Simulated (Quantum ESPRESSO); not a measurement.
# Migration path: V_F in MgF₂

An F vacancy in MgF₂ (P4₂/mnm), in a supercell of 72 atoms. A path for an F atom between two relaxed sites was found by the nudged elastic band method with three images, the highest of which climbs to the saddle (PBEsol, Quantum ESPRESSO). Points are images; the line only guides the eye.

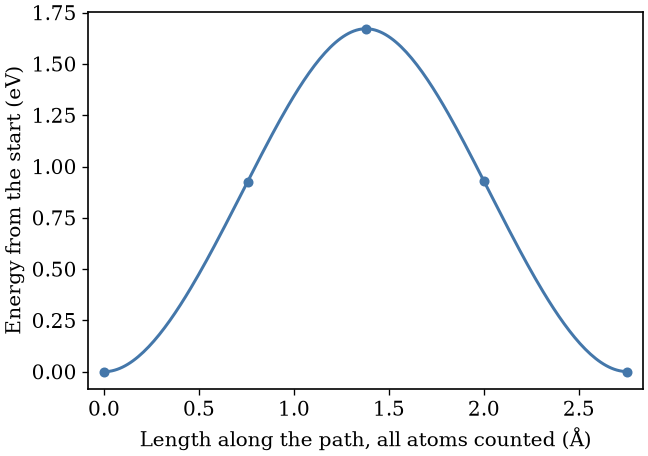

The barrier is 1.67 eV, the same both ways to within 0.01 eV. With an assumed attempt frequency of 10¹³ per second, that means practically no hops at 300 K.

Values given without a source come from calculations.

Run time: 32 min on 4 MPI ranks of Arm Neoverse V2, shared host (Quantum ESPRESSO's neb.x, nudged elastic band, PBEsol, spin-polarised, Mg24F47, 71 atoms, cutoff 489.8 eV).

[This study's Quantum ESPRESSO runs used version 7.5.]
